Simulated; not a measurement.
## SnO2 (P4_2/mnm): Y_Sn, q = +1

One charge state (+1) of a substitutional impurity in SnO2 (P4_2/mnm), run in a cell of 72 host atoms with 1 Sn taken out and 1 Y put in.

Program: an electronic-structure code. Level of theory: plane-wave PAW DFT, r2SCAN; relaxation and single points of a defect supercell at fixed charge in a uniform background. Results are calculated unless marked as measured.

**1. Set-up**

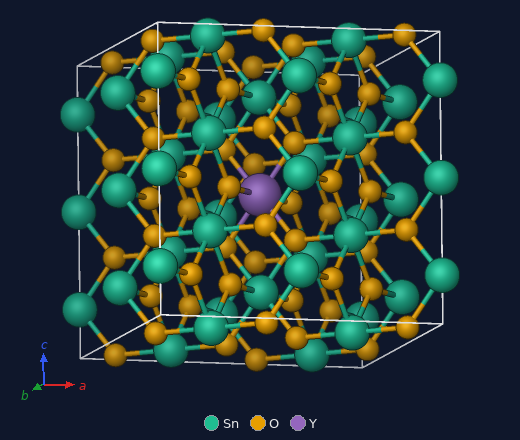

The starting structure, seen slightly off an axis (tin teal, oxygen orange, yttrium purple). Some periodic images of atoms are drawn too.

The cell holds 72 atoms: 23 Sn, 48 O and 1 Y. Cell: a = 9.516 Å, b = 9.516 Å, c = 9.602 Å, α = 90.0°, β = 90.0°, γ = 90.0°. It derives from SnO2 (space group P4_2/mnm). Nearest the centre at fractional (0.500, 0.500, 0.667): Y68 at 0.00 Å, O71 at 2.06 Å, O18 at 2.06 Å, O28 at 2.07 Å, O45 at 2.07 Å, O34 at 2.07 Å, O51 at 2.07 Å, Sn62 at 3.20 Å. The cell carries charge +1.

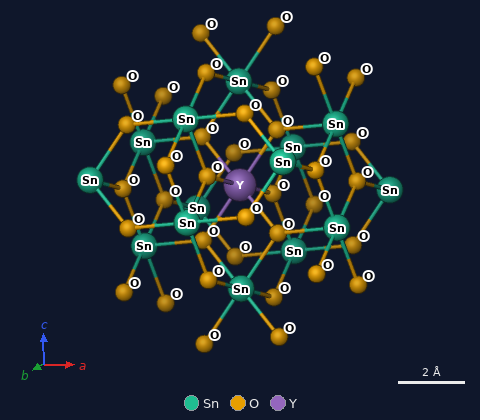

The atoms within 5 Å of the centre.

Structure file:

```xyz
72
Lattice="9.5155 0.0000 0.0000 0.0000 9.5155 0.0000 0.0000 0.0000 9.6020" Properties=species:S:1:pos:R:3 pbc="T T T"
Sn    2.3789    2.3789    1.6003
Sn    0.0000    0.0000    0.0000
O     0.9233    3.8345    1.6003
O     3.8345    0.9233    1.6003
O     1.4556    1.4556    0.0000
O     3.3022    3.3022    0.0000
Sn    2.3789    2.3789    4.8010
Sn    0.0000    0.0000    3.2007
O     0.9233    3.8345    4.8010
O     3.8345    0.9233    4.8010
O     1.4556    1.4556    3.2007
O     3.3022    3.3022    3.2007
Sn    2.3789    2.3789    8.0017
Sn    0.0000    0.0000    6.4014
O     0.9233    3.8345    8.0017
O     3.8345    0.9233    8.0017
O     1.4556    1.4556    6.4014
O     3.3022    3.3022    6.4014
Sn    2.3789    7.1366    1.6003
Sn    0.0000    4.7578    0.0000
O     0.9233    8.5922    1.6003
O     3.8345    5.6810    1.6003
O     1.4556    6.2134    0.0000
O     3.3022    8.0599    0.0000
Sn    2.3789    7.1366    4.8010
Sn    0.0000    4.7578    3.2007
O     0.9233    8.5922    4.8010
O     3.8345    5.6810    4.8010
O     1.4556    6.2134    3.2007
O     3.3022    8.0599    3.2007
Sn    2.3789    7.1366    8.0017
Sn    0.0000    4.7578    6.4014
O     0.9233    8.5922    8.0017
O     3.8345    5.6810    8.0017
O     1.4556    6.2134    6.4014
O     3.3022    8.0599    6.4014
Sn    7.1366    2.3789    1.6003
Sn    4.7578    0.0000    0.0000
O     5.6810    3.8345    1.6003
O     8.5922    0.9233    1.6003
O     6.2134    1.4556    0.0000
O     8.0599    3.3022    0.0000
Sn    7.1366    2.3789    4.8010
Sn    4.7578    0.0000    3.2007
O     5.6810    3.8345    4.8010
O     8.5922    0.9233    4.8010
O     6.2134    1.4556    3.2007
O     8.0599    3.3022    3.2007
Sn    7.1366    2.3789    8.0017
Sn    4.7578    0.0000    6.4014
O     5.6810    3.8345    8.0017
O     8.5922    0.9233    8.0017
O     6.2134    1.4556    6.4014
O     8.0599    3.3022    6.4014
Sn    7.1366    7.1366    1.6003
Sn    4.7578    4.7578    0.0000
O     5.6810    8.5922    1.6003
O     8.5922    5.6810    1.6003
O     6.2134    6.2134    0.0000
O     8.0599    8.0599    0.0000
Sn    7.1366    7.1366    4.8010
Sn    4.7578    4.7578    3.2007
O     5.6810    8.5922    4.8010
O     8.5922    5.6810    4.8010
O     6.2134    6.2134    3.2007
O     8.0599    8.0599    3.2007
Sn    7.1366    7.1366    8.0017
Y     4.7578    4.7578    6.4014
O     5.6810    8.5922    8.0017
O     8.5922    5.6810    8.0017
O     6.2134    6.2134    6.4014
O     8.0599    8.0599    6.4014
```

The host's dielectric constants go in as inputs: (4.60, 4.60, 4.91) for the electrons alone, (13.48, 13.48, 10.42) with the ions, from a response run on this crystal (DFPT, PBEsol) at that run's own cell.

The cell's shortest repeat is 9.5 Å.

Spin is on, and the cell's moment is fixed at 2 μB.

**2. Relaxing the atoms, r2SCAN**

Random displacements of about 0.05 Å break the site symmetry at the start, so that the relaxation can reach a distorted minimum if there is one. Forces are taken at one point at (¼, ¼, ¼). The cell holds 1 electron fewer than the neutral one, with a uniform background that keeps it neutral on the whole. The moment is locked at 2 μB to get this spin state; other moments, where tried, are runs of their own.

qp1_M2.relax/input.yaml

```yaml
crystal:
  lattice:
    - [4.75775154, 0.0, 0.0]
    - [0.0, 4.75775154, 0.0]
    - [0.0, 0.0, 3.20068146]
  atoms:
    - { symbol: Sn, position: [0.5, 0.5, 0.5] }
    - { symbol: Sn, position: [0.0, 0.0, 0.0] }
    - { symbol: O, position: [0.19405723, 0.80594277, 0.5] }
    - { symbol: O, position: [0.80594277, 0.19405723, 0.5] }
    - { symbol: O, position: [0.30594277, 0.30594277, 0.0] }
    - { symbol: O, position: [0.69405723, 0.69405723, 0.0] }
  supercell: [2, 2, 3]
  defects: [{ substitution: { at: 67, symbol: "Y" } }]
total_charge: 1
basis:
  ecutwfc: 500
  xc_grid: 2
hamiltonian:
  xc: r2scan
  pseudopotentials: { kind: paw, paw: { folder: soft_1 } }
kpoints:
  mp_grid: { grid: [1, 1, 1], shift: [0.25, 0.25, 0.25] }
magnetization:
  spin_polarized: true
  initial_magnetization: 2
  spin_locking: { lock_magnetization: hard }
scf:
  occupations: { method: fixed }
  max_iter: 80
output:
  forces: true
  charged_corrections: { epsilon: [4.6, 4.6, 4.91], static_epsilon: [13.48, 13.48, 10.42] }
relax:
  f_tol: 0.02
  max_steps: 80
  random_displacement: { amplitude: 0.05, seed: 6728 }
checkpoint:
  write: "../qp1_M2.relax.run"
  compress: false
  write_wavefunctions: true
  write_every: 100000
```

Run with:

```
$ dft run input.yaml --threads 4 --pin off --max-ram 15073MiB --backend cpu --events-out ev --progress --plain --runs-dir out
```

Numbers of over 12 decimals in the logs are rounded to 6 here.

What it wrote:

```text
[... repeated set-up lines and file paths are left out, and long positions are rounded to six places ...]
Warning: This run holds its total moment fixed (magnetization.spin_locking.lock_magnetization: hard) and mixes its density by anderson or broyden (scf.mixing.algorithm, typed or taken by auto). [...]
Engine: dft, aarch64-unknown-linux-gnu
Pseudopotentials: kind: paw
Pseudopotential: Sn, paw, valence charge 14, recommended cutoff 500 eV (meta_gga), soft_1/Sn.paw
Pseudopotential: O, paw, valence charge 6, recommended cutoff 500 eV (meta_gga), soft_1/O.paw
Pseudopotential: Y, paw, valence charge 11, recommended cutoff 500 eV (meta_gga), soft_1/Y.paw
Functional definition: r2SCAN
  parameter k0 = 0.174
  parameter k1 = 0.065
  parameter a1 = 4.9479
  exchange = r2scan_x(k0 = k0, k1 = k1, a1 = a1)
  correlation = r2scan_c
Crystal: 72 atoms, lattice volume = 869.415 Å³
Basis set: ecut = 500 eV, 22119 PW (Γ), exchange–correlation on 144×144×144 points (8 copies of the dense FFT grid, shifted against one another)
Bands: 383, of which v1, the nominal top of the filled ones, is band 310 counted from 1 (309 counted from 0)
Symmetry: 1 space group operations
k-points: 1
Non-local potential: Sn, projectors of the file, l = 0: 2, l = 1: 2, l = 2: 2, l = 3: 1
Non-local potential: O, projectors of the file, l = 0: 2, l = 1: 2, l = 2: 1
Non-local potential: Y, projectors of the file, l = 0: 3, l = 1: 2, l = 2: 2, l = 3: 1
PAW form: soft (Blöchl's): semilocal exchange-correlation on the pseudo side does not see the compensation charge
PAW frozen core: Sn, regenerated for the run's functional (the file was generated under x = pbe(κ = 0.804, μ = 0.219515), c = pbe(β = 0.066725))
PAW frozen core: O, regenerated for the run's functional (the file was generated under x = pbe(κ = 0.804, μ = 0.219515), c = pbe(β = 0.066725))
PAW frozen core: Y, regenerated for the run's functional (the file was generated under x = pbe(κ = 0.804, μ = 0.219515), c = pbe(β = 0.066725))
PAW one-centre angular grid: Sn, 590 points (default); XC on 160 Gauss nodes
PAW one-centre angular grid: O, 302 points (default); XC on 160 Gauss nodes
PAW one-centre angular grid: Y, 590 points (default); XC on 160 Gauss nodes
Initial density: superposition of atomic densities (chi_scale 0.1, normalization cell, long waves kept (reshape's long-wave potential 0.13 eV rms))
Starting moments: Σ|m| = 2 μB on 72 of 72 sites
Initial wavefunctions: pseudopotential atomic-orbital guess
Functional: x = r2scan, c = r2scan; τ floored in thin density (d = 2e-4 eV/Å³)
SCF iter   1: F=—  HF=-170067.737949 eV  |F-HF|=—  |Δ(HF+E_count)|=         —  Δρ=4.31e-2 (↑4.30e-2 ↓4.31e-2)  dr2=6.34e1  dr2_τ=1.61e0  dr2_m=2.64e-1  M=2.000 μB ∫|m|=2.112 μB  β_m=1.20  ethr=3.10e-3  ⟨swp⟩=4.0  Hψ=2441  notcnv=0  defer=138
preconditioner: auto → Resta (q_TF=auto, 2.579 Å⁻¹)  ε∞=3.3  [insulator: Δε(μ)=0.082 eV  Ē_g=20.778 eV  n_scr=250 (ndim 8)  ℏωp=31.3 eV  f_vac=0.000  ε∞_Penn≈3.3]
spin=Collinear: Resta preconditioning applied to the charge; magnetization (m = ρ↑ − ρ↓) channel mixes plain (no charge-response kernel on spin).
SCF iter   2: F=—  HF=-170060.561518 eV  |F-HF|=—  |Δ(HF+E_count)|=    7.18e0  Δρ=2.85e-2 (↑2.76e-2 ↓2.85e-2)  dr2=2.43e1  dr2_τ=1.54e-1  dr2_m=2.03e-1  M=2.000 μB ∫|m|=2.334 μB  β_m=1.20  ethr=3.10e-3  ⟨swp⟩=2.0  Hψ=1128  notcnv=0  defer=140  κ⁻¹=1.0e0(r=1)
SCF iter   3: F=—  HF=-170059.446398 eV  |F-HF|=—  |Δ(HF+E_count)|=    1.12e0  Δρ=2.05e-2 (↑1.56e-2 ↓2.05e-2)  dr2=6.50e0  dr2_τ=1.11e-1  dr2_m=4.58e-1  M=2.000 μB ∫|m|=2.464 μB  β_m=1.20  ethr=3.10e-3  ⟨swp⟩=2.0  Hψ=919  notcnv=0  defer=141  κ⁻¹=2.8e-1(r=2)
SCF iter   4: F=—  HF=-170059.569169 eV  |F-HF|=—  |Δ(HF+E_count)|=   1.23e-1  Δρ=1.17e-2 (↑1.11e-2 ↓1.17e-2)  dr2=2.65e0  dr2_τ=3.93e-2  dr2_m=3.55e-2  M=2.000 μB ∫|m|=2.380 μB  β_m=1.20  ethr=1.05e-3  ⟨swp⟩=2.0  Hψ=834  notcnv=0  defer=142  κ⁻¹=6.6e-2(r=3)
SCF iter   5: F=—  HF=-170059.686887 eV  |F-HF|=—  |Δ(HF+E_count)|=   1.18e-1  Δρ=6.92e-3 (↑5.61e-3 ↓6.92e-3)  dr2=7.21e-1  dr2_τ=1.88e-2  dr2_m=4.67e-2  M=2.000 μB ∫|m|=2.351 μB  β_m=1.20  ethr=4.27e-4  ⟨swp⟩=2.0  Hψ=924  notcnv=0  defer=142  κ⁻¹=2.2e-2(r=4)
SCF iter   6: F=—  HF=-170059.750360 eV  |F-HF|=—  |Δ(HF+E_count)|=   6.35e-2  Δρ=4.00e-3 (↑3.24e-3 ↓4.00e-3)  dr2=2.40e-1  dr2_τ=6.13e-3  dr2_m=1.54e-2  M=2.000 μB ∫|m|=2.343 μB  β_m=1.20  ethr=1.16e-4  ⟨swp⟩=2.0  Hψ=972  notcnv=0  defer=142  κ⁻¹=1.1e-2(r=5)
SCF iter   7: F=—  HF=-170059.777083 eV  |F-HF|=—  |Δ(HF+E_count)|=   2.67e-2  Δρ=2.00e-3 (↑1.72e-3 ↓2.00e-3)  dr2=6.07e-2  dr2_τ=1.94e-3  dr2_m=4.30e-3  M=2.000 μB ∫|m|=2.340 μB  β_m=1.20  ethr=3.87e-5  ⟨swp⟩=2.0  Hψ=781  notcnv=0  defer=142  κ⁻¹=4.2e-3(r=6)
SCF iter   8: F=—  HF=-170059.795666 eV  |F-HF|=—  |Δ(HF+E_count)|=   1.86e-2  Δρ=1.80e-3 (↑8.26e-4 ↓1.80e-3)  dr2=5.33e-2  dr2_τ=9.17e-4  dr2_m=4.93e-3  M=2.000 μB ∫|m|=2.340 μB  β_m=1.20  ethr=9.80e-6  ⟨swp⟩=2.0  Hψ=924  notcnv=0  defer=142  κ⁻¹=5.2e-4(r=7)
SCF iter   9: F=—  HF=-170059.798606 eV  |F-HF|=—  |Δ(HF+E_count)|=   2.94e-3  Δρ=1.67e-3 (↑6.10e-4 ↓1.67e-3)  dr2=3.69e-2  dr2_τ=7.94e-4  dr2_m=5.40e-3  M=2.000 μB ∫|m|=2.338 μB  β_m=1.20  ethr=8.60e-6  ⟨swp⟩=2.0  Hψ=792  notcnv=0  defer=142  κ⁻¹=5.1e-4(r=8)
SCF iter  10: F=—  HF=-170059.800662 eV  |F-HF|=—  |Δ(HF+E_count)|=   2.06e-3  Δρ=8.76e-4 (↑3.80e-4 ↓8.76e-4)  dr2=1.12e-2  dr2_τ=2.00e-4  dr2_m=1.15e-3  M=2.000 μB ∫|m|=2.337 μB  β_m=1.20  ethr=5.94e-6  ⟨swp⟩=2.0  Hψ=634  notcnv=0  defer=142  κ⁻¹=1.4e-4(r=8)
SCF iter  11: F=—  HF=-170059.801464 eV  |F-HF|=—  |Δ(HF+E_count)|=   8.02e-4  Δρ=7.94e-4 (↑2.54e-4 ↓7.94e-4)  dr2=8.44e-3  dr2_τ=1.62e-4  dr2_m=1.17e-3  M=2.000 μB ∫|m|=2.337 μB  β_m=1.20  ethr=1.81e-6  ⟨swp⟩=2.0  Hψ=853  notcnv=0  defer=142  κ⁻¹=4.9e-4(r=8)
SCF iter  12: F=—  HF=-170059.802694 eV  |F-HF|=—  |Δ(HF+E_count)|=   1.23e-3  Δρ=1.90e-4 (↑1.63e-4 ↓1.90e-4)  dr2=6.57e-4  dr2_τ=1.26e-5  dr2_m=2.09e-5  M=2.000 μB ∫|m|=2.337 μB  β_m=1.20  ethr=1.36e-6  ⟨swp⟩=1.5  Hψ=908  notcnv=0  defer=136  κ⁻¹=1.6e-4(r=8)
SCF iter  13: F=—  HF=-170059.802844 eV  |F-HF|=—  |Δ(HF+E_count)|=   1.50e-4  Δρ=1.38e-4 (↑7.58e-5 ↓1.38e-4)  dr2=2.67e-4  dr2_τ=5.77e-6  dr2_m=2.96e-5  M=2.000 μB ∫|m|=2.336 μB  β_m=1.20  ethr=1.06e-7  ⟨swp⟩=2.0  Hψ=900  notcnv=0  defer=136  κ⁻¹=1.4e-4(r=8)
SCF iter  14: F=—  HF=-170059.802864 eV  |F-HF|=—  |Δ(HF+E_count)|=   2.02e-5  Δρ=6.03e-5 (↑4.67e-5 ↓6.03e-5)  dr2=7.80e-5  dr2_τ=1.14e-6  dr2_m=3.13e-6  M=2.000 μB ∫|m|=2.336 μB  β_m=1.20  ethr=4.31e-8  ⟨swp⟩=2.0  Hψ=781  notcnv=0  defer=136  κ⁻¹=1.0e-4(r=8)
[...]
SCF iter   7: F=—  HF=-170062.667522 eV  |F-HF|=—  |Δ(HF+E_count)|=   1.12e-3  Δρ=2.53e-5 (↑1.00e-5 ↓2.53e-5)  dr2=9.49e-6  dr2_τ=1.58e-7  dr2_m=1.01e-6  M=2.000 μB ∫|m|=2.346 μB  β_m=1.20  ethr=2.45e-9  ⟨swp⟩=2.0  Hψ=938  notcnv=0  defer=136  κ⁻¹=2.3e-4(r=6)
SCF iter   8: F=—  HF=-170062.667522 eV  |F-HF|=—  |Δ(HF+E_count)|=   2.13e-7  Δρ=1.99e-5 (↑7.98e-6 ↓1.99e-5)  dr2=5.70e-6  dr2_τ=1.07e-7  dr2_m=7.09e-7  M=2.000 μB ∫|m|=2.346 μB  β_m=1.20  ethr=1.53e-9  ⟨swp⟩=2.0  Hψ=798  notcnv=0  defer=136  κ⁻¹=2.0e-4(r=7)
SCF iter   9: F=—  HF=-170062.667522 eV  |F-HF|=—  |Δ(HF+E_count)|=   1.88e-7  Δρ=1.43e-5 (↑5.44e-6 ↓1.43e-5)  dr2=2.84e-6  dr2_τ=4.89e-8  dr2_m=3.42e-7  M=2.000 μB ∫|m|=2.346 μB  β_m=1.20  ethr=9.19e-10  ⟨swp⟩=1.5  Hψ=750  notcnv=0  defer=136  κ⁻¹=4.7e-5(r=8)
SCF iter  10: F=—  HF=-170062.667522 eV  |F-HF|=—  |Δ(HF+E_count)|=   1.58e-8  Δρ=7.26e-6 (↑2.63e-6 ↓7.26e-6)  dr2=6.67e-7  dr2_τ=1.41e-8  dr2_m=9.39e-8  M=2.000 μB ∫|m|=2.346 μB  β_m=1.20  ethr=4.58e-10  ⟨swp⟩=2.0  Hψ=863  notcnv=0  defer=136  κ⁻¹=9.6e-5(r=8)
SCF iter  11: F=—  HF=-170062.667522 eV  |F-HF|=—  |Δ(HF+E_count)|=   1.41e-8  Δρ=1.33e-6 (↑1.15e-6 ↓1.33e-6)  dr2=2.96e-8  dr2_τ=8.72e-10  dr2_m=1.35e-9  M=2.000 μB ∫|m|=2.346 μB  β_m=1.20  ethr=1.61e-11  ⟨swp⟩=2.0  Hψ=2366  notcnv=0  κ⁻¹=1.3e-4(r=8)
SCF iter  12: F=-170062.667522 eV  HF=-170062.667522 eV  |F-HF|=1.57e-8  |Δ(HF+E_count)|=   1.82e-8  Δρ=9.62e-7 (↑7.89e-7 ↓9.62e-7)  dr2=1.42e-8  dr2_τ=3.75e-10  dr2_m=6.84e-10  M=2.000 μB ∫|m|=2.346 μB  ethr=4.78e-12  ⟨swp⟩=2.0  Hψ=1394  notcnv=0
SCF 7 converged in 12 iterations: F = -170062.667522 eV  dr2 = 1.42e-8
relax step   7: F+E_penalty+E_count = -170062.66752243 eV  Δ(F+E_penalty+E_count) = -3.044e-4 eV  max|allowed force component| = 7.505e-3 eV/Å  Δτ_max = 0.0029 Å  (12 SCF iters, accepted)
NSCF: frozen V_eff on 1 k-points
the band table was solved once a step of the walk had ended and its energy, with any forces and stress, was formed, with the checks that follow a solve (3362 applications of the Hamiltonian). They found nothing against the state; [...]
iter 1 solved again at ethr=2.31e-12 eV; its pass at ethr=3.10e-3 eV (dr2=1.43e-8 eV) is discarded
SCF iter   1: F=—  HF=-170062.667522 eV  |F-HF|=—  |Δ(HF+E_count)|=         —  Δρ=9.63e-7 (↑7.89e-7 ↓9.63e-7)  dr2=1.43e-8  dr2_τ=3.77e-10  dr2_m=6.82e-10  M=2.000 μB ∫|m|=2.346 μB  β_m=1.20  ethr=2.31e-12  ⟨swp⟩=3.0  Hψ=2759  notcnv=0
SCF iter   2: F=-170062.667522 eV  HF=-170062.667522 eV  |F-HF|=1.04e-8  |Δ(HF+E_count)|=   8.64e-9  Δρ=6.42e-7 (↑6.13e-7 ↓6.42e-7)  dr2=7.07e-9  dr2_τ=1.82e-10  dr2_m=1.59e-10  M=2.000 μB ∫|m|=2.346 μB  ethr=2.30e-12  ⟨swp⟩=2.0  Hψ=1392  notcnv=0
SCF 8 converged in 2 iterations: F = -170062.667522 eV  dr2 = 7.07e-9
NSCF: frozen V_eff on 1 k-points
the band table was solved once a step of the walk had ended and its energy, with any forces and stress, was formed, with the checks that follow a solve (2425 applications of the Hamiltonian). They found nothing against the state; [...]
SCF converged after 2 iterations
Stability not checked: this state was not tested for a lower state beside it, because the mixer in use, unlike msr1, does not test its closes by its own steps (another_mixer; see scf.mixing.algorithm and scf.lower_state_search)
Magnetization: 2.0000 μB (311.0000 up, 309.0000 down)
Absolute magnetization: 2.3473 μB (∫|ρ↑−ρ↓|, with the PAW one-centre terms)
Spin contamination: 0.0040 ħ² per cell (⟨S²⟩ above its minimum at these occupations)
Per-site moments (μB) at R_I (Å): [(-0.00127818, 0.847795), (-0.00066624, 0.845089), (0.036077, 0.847893), [... 69 left out ...]
Free energy (F): -170062.667522 eV
Harris-Foulkes:  -170062.667522 eV  (|F-HF|=1.04e-8)
Internal energy: -170062.667522 eV  (E = F + TS)
E sigma→0 (E₀):  -170062.667522 eV
Fermi energy:    8.601387 (↑ 8.635883, ↓ 8.508804) eV
--- Per-component energies (eV) ---
  E_band       = -1948.866381
  E_kinetic    = 12399.107576
  E_local      = -38105.851545  (includes V_loc(G=0)·N_el)
  E_nonlocal   = 5855.739741
  E_hartree    = 17275.767816
  E_xc         = -6207.956407
  E_vxc        = -7048.769942  (∫ρ·V_xc dr)
  E_paw        = -111953.296110  (= ΣΔE_a)
  E_vpaw       = -10041.410765  (= ΣTr[D̂ρ^β])
  E_aug_tail   = 0.014904  (compensation charges beyond the density's cutoff)
  E_vtau       = 440.767777  (kinetic-family band-sum trace: ∫τ·v_τ [+ j·A + Jᵃ·Aᵃ] dr)
  E_ewald      = -49341.418758
  E_core_change = 15.225261  (= ΣΔE_core)
  E_smearing   = -0.000000  (= −TS)
  E_closure    = -0.000000  (closes the sum)
  E_deformation_potential = 17.761187  (in the stress; not in F)
  Σ components = -170062.667522   (vs F -170062.667522, Δ=0.00e0)
--- Forces (eV/Å), atoms counted from 1 ---
  atom   1  Sn     0.00018570     0.00141354    -0.00056131
  atom   2  Sn     0.00033391     0.00134853     0.00017542
  [... 15 atoms left out ...]
  atom  18  O      0.00074521     0.00219470     0.00294021
  [... 9 atoms left out ...]
  atom  28  O     -0.00001598     0.00016777     0.00240822
  [... 5 atoms left out ...]
  atom  34  O     -0.00067941     0.00148855     0.00026182
  [... 10 atoms left out ...]
  atom  45  O     -0.00102821     0.00080075     0.00176409
  [... 5 atoms left out ...]
  atom  51  O     -0.00035412     0.00060525     0.00062098
  [... 1 atom left out ...]
  atom  53  O     -0.00178590    -0.00169304     0.00042635
  [... 2 atoms left out ...]
  atom  56  Sn    -0.00158600    -0.00752169     0.00227613
  [... 5 atoms left out ...]
  atom  62  Sn     0.00393941     0.00219346    -0.00153929
  [... 5 atoms left out ...]
  atom  68  Y      0.00244830    -0.00337833    -0.00410683
  [... 2 atoms left out ...]
  atom  71  O     -0.00081374     0.00000725    -0.00202524
  [... 1 atom left out ...]
  max |Σ_I F_I| component: 2.17e-3 eV/Å
--- Charged-cell corrections in eV (Makov–Payne, q = +1.000 e, ε = [13.480, 13.480, 10.420]) ---
  F (periodic)     = -170062.667522  (uncorrected; the corrections below are reported, never added to it)
  E_corr1          = +0.171879  (monopole, q²α_M/2ε̄L, of the cell on which ε is isotropic)
  F Makov-Payne    = -170062.495643  (F + E_corr1; no measured alignment; for a localised charge, not one spread in a band: unchecked)
  no potential alignment in this run, which stands beside a crystal: run the host's input off dft write-host-input, and read the two finished runs by dft place-levels (neither reads a slab, a wire or a sheet, whose cell leaves a vacuum)
--- Band table (eV) ---
  k-point 0 ↑: bands = ["-31.5011", "-12.7224", "-12.6861", "-12.6796", [... 375 left out ...] "20.7724", "20.8202", "20.9251", "20.9555"]
  k-point 0 ↓: bands = ["-31.5099", "-12.7079", "-12.6737", "-12.6605", [... 375 left out ...] "20.7900", "20.8423", "20.9422", "20.9753"]
--- Relaxed structure (7 steps of the walk, 6 accepted, 0 SCFs on fresh bases) ---
  F+E_penalty+E_count = -170062.66752243 eV   max|allowed force component| = 7.505e-3 eV/Å
  atoms:
    - { symbol: Sn, position: [0.249712, 0.250105, 0.165324] }
    - { symbol: Sn, position: [-0.000373, 4.4416356656302613e-7, -0.000292] }
    [... 15 atoms left out ...]
    - { symbol: O, position: [0.337933, 0.338224, 0.665543] }
    [... 9 atoms left out ...]
    - { symbol: O, position: [0.396523, 0.600825, 0.483863] }
    [... 5 atoms left out ...]
    - { symbol: O, position: [0.398841, 0.603084, 0.847494] }
    [... 10 atoms left out ...]
    - { symbol: O, position: [0.600420, 0.397082, 0.484019] }
    [... 5 atoms left out ...]
    - { symbol: O, position: [0.602718, 0.399342, 0.847434] }
    [... 1 atom left out ...]
    - { symbol: O, position: [0.650691, 0.155771, 0.665844] }
    [... 2 atoms left out ...]
    - { symbol: Sn, position: [0.499295, 0.499854, 0.002512] }
    [... 5 atoms left out ...]
    - { symbol: Sn, position: [0.499947, 0.500340, 0.328901] }
    [... 5 atoms left out ...]
    - { symbol: Y, position: [0.499460, 0.500242, 0.665732] }
    [... 2 atoms left out ...]
    - { symbol: O, position: [0.661423, 0.661826, 0.665850] }
    [... 1 atom left out ...]
```

It took 12 min on 4 threads of Arm Neoverse V1, shared host; peak memory 4.9 GiB; 47 min of CPU time.

(Part 1 of 2 ends here.)

[Logs are printed without paths, hosts, clocks, repeated set-up lines and the standing remarks that a program may print on its own settings, such as how far it seeks lower states.]

[Hosts, paths, dates, database ids (printed as entryN), source tags and the programs' standing remarks are cut or masked in the printed files.]

[A defect's name tells the site on which it was built; relaxed atoms can leave that site.]

[For some hosts the program warned that the k-mesh of the response run may be too coarse for force constants and the static dielectric constant; such warnings are not shown here.]
